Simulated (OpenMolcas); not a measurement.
## Multiconfigurational calculation, with input and output: Cu²⁺

- system: Cu²⁺, among 5 point charges of −0.98 e at 1.91 Å, trigonal bipyramid (D3h), axial distortion 0.94, whose field is part of the energies.
- method: state-averaged SS-CASPT2, IPEA shift 0.25, imaginary shift 0.1 hartree, closed shells 3s 3p correlated, active space 9 electrons in the shell 3d, basis ANO-RCC-VTZP, DKH2 scalar Hamiltonian, spin-orbit coupling by RASSI with atomic mean-field integrals (OpenMolcas)

### Input file
```
&GATEWAY
Coord
1

Cu 0.0 0.0 0.0
Basis=ANO-RCC-VTZP
Group=NoSym
NoMove
AngMom=0.0 0.0 0.0
AMFI
XField
5 Angstrom 0
1.910000 0.000000 0.000000 -0.980000
-0.955000 1.654109 0.000000 -0.980000
-0.955000 -1.654109 0.000000 -0.980000
0.000000 0.000000 1.795400 -0.980000
0.000000 0.000000 -1.795400 -0.980000
&SEWARD
&RASSCF
FileOrb=start.orb
Symmetry=1
Spin=2
nActEl=9 0 0
Inactive=9
Ras2=5
CIRoot=5 5 1
SDav=5
CIMx=300
Iter=120 100
PrWF=0.3
OrbListing=Nothing
MaxOrb=0
>>> COPY $Project.JobIph JOB001
&RASSI
NrOfJobIphs=1 5
1 2 3 4 5
IphNames
JOB001
EJob
SpinOrbit
DIPRint=1.0
SOCoupling=1000.0
Subsets=2
Property=9
'ANGMOM' 1 'ANGMOM' 2 'ANGMOM' 3 'MLTPL  1' 1 'MLTPL  1' 2 'MLTPL  1' 3
'AMFI' 1 'AMFI' 2 'AMFI' 3
SOProperty=3
'ANGMOM' 1 'ANGMOM' 2 'ANGMOM' 3
>>> COPY JOB001 $Project.JobIph
&CASPT2
Multistate=5 1 2 3 4 5
NoMult
Frozen=5
IPEA=0.25
Imaginary=0.1
MaxIter=60
WThr=0.0 0.3 0.05
PrWF=0.5
NoMix
```

The file start.orb holds starting orbitals from an earlier step. A driver script formed the levels outside the program, from RASSI's spin-orbit matrix and the CASPT2 energies (for multi-state variants, the effective Hamiltonian), averaged over the components of each term or state. The log and the time are those of the CASPT2 step.

Hardware: 1 thread of Arm Neoverse V2, 24 GiB of memory available, shared host.

Run as:
```bash
OMP_NUM_THREADS=1 MOLCAS_MEM=1689 MOLCAS_PROJECT=a pymolcas a.inp > a.log  # once for each step of the input, in one work folder
```

### Output (extracts)
```
--- CASPT2 ---
Orbital specifications:
      -----------------------

      Symmetry species                           1
                                                 a
      Frozen orbitals                            5
      Inactive orbitals                          4
      Active orbitals                            5
      Secondary orbitals                        45
      Deleted orbitals                           0
      Number of basis functions                 59
Type of calculation                        SS-CASPT2
      Fock operator                              state-specific
      IPEA shift                                 0.25
      Real shift                                 0.00
      Imaginary shift                            0.10
      The input orbitals will be transformed to quasi-canonical
Reference energy:       -1655.0390821636
      E2 (Non-variational):      -0.7218029076
      Shift correction:          -0.0001154803
      E2 (Variational):          -0.7219183879
      Total energy:           -1655.7610005516
      Residual norm:              0.0000009562
      Reference weight:           0.93137
      Contributions to the CASPT2 correlation energy
      Active & Virtual Only:         -0.3535653572
      One Inactive Excited:          -0.2832674353
      Two Inactive Excited:          -0.0849701150
Reference energy:       -1655.0280427014
      E2 (Non-variational):      -0.7201327447
      Shift correction:          -0.0001139964
      E2 (Variational):          -0.7202467411
      Total energy:           -1655.7482894425
      Residual norm:              0.0000000561
      Reference weight:           0.93178
      Contributions to the CASPT2 correlation energy
      Active & Virtual Only:         -0.3524813966
      One Inactive Excited:          -0.2827075964
      Two Inactive Excited:          -0.0849437516
::    CASPT2 Root  1     Total energy:  -1655.76100055
::    CASPT2 Root  2     Total energy:  -1655.74828944
::    CASPT2 Root  3     Total energy:  -1655.74828940
::    CASPT2 Root  4     Total energy:  -1655.74347764
::    CASPT2 Root  5     Total energy:  -1655.74323379
```

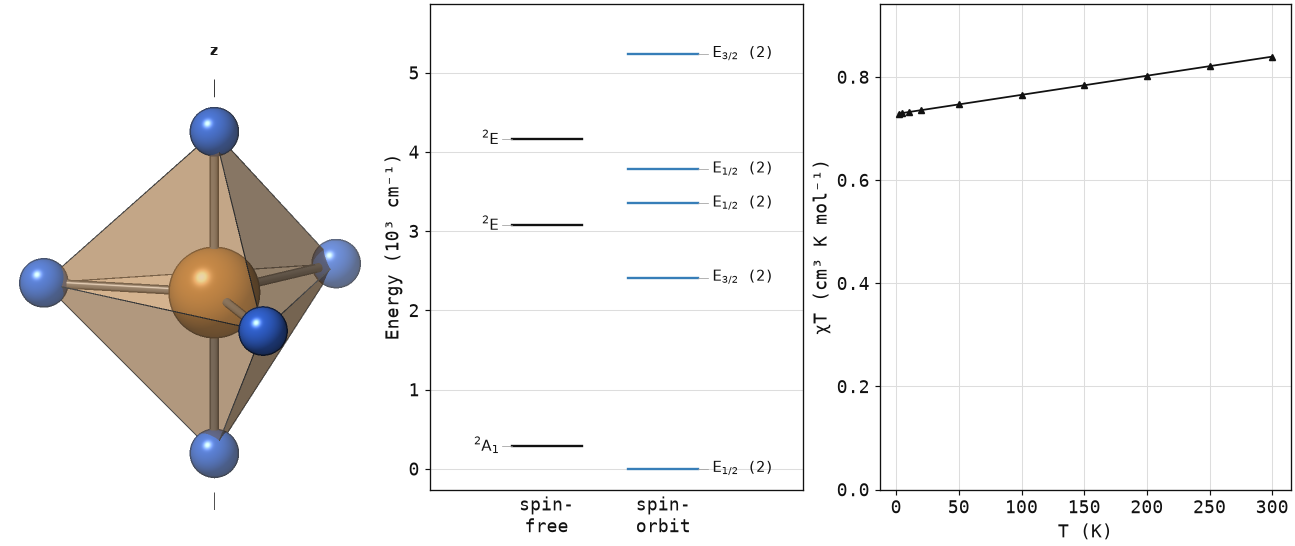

Fig. 1: Cu²⁺ (3d⁹) among 5 point charges of −0.98 e at 1.91 Å, arranged as: trigonal bipyramid (D3h), axial distortion 0.94, with its levels and susceptibility. Labels give the representation in O, Td, D4 or D3 as the site allows (double group for half-integer spin) where it could be assigned and, in brackets, the degeneracy; spin-free states, where drawn, share the zero of the spin-orbit levels. Powder susceptibility by Van Vleck's formula. The ground level is E₁/₂, a Kramers doublet, 100 % from states of spin multiplicity 2. Its principal g values are 1.85, 3.15 and 3.15, easy-plane. The next level lies at 2,410 cm⁻¹ (E₃/₂). The lowest spin-free state is ²A₁, from the free-ion D term; of the same spin there follow at 2,790 cm⁻¹ (²E) and 3,870 cm⁻¹ (²E) above it. χT is 0.729 cm³ K mol⁻¹ at 2 K and 0.840 at 300 K, an effective moment of 2.59 μB.

### Results in brief

| quantity | value |
| --- | --- |
| outcome | converged |
| energy of the lowest spin-free term | −1655.76100 hartree |
| energy of the lowest spin-orbit level | −1655.76233 hartree |
| CASPT2 correlation energy | −0.7219 hartree |
| largest spread among components of a term | 53.5 cm⁻¹ |
| lowest reference weight | 0.931 |
| wall time | 1.2 s |

### Remarks

The components of ²E, which symmetry makes degenerate, are split by 54 cm⁻¹ in CASPT2. This is an artefact; the levels of such states rest on averages and are uncertain by about as much. To bear in mind: point charges lack covalency, field too small at true ligand charges.
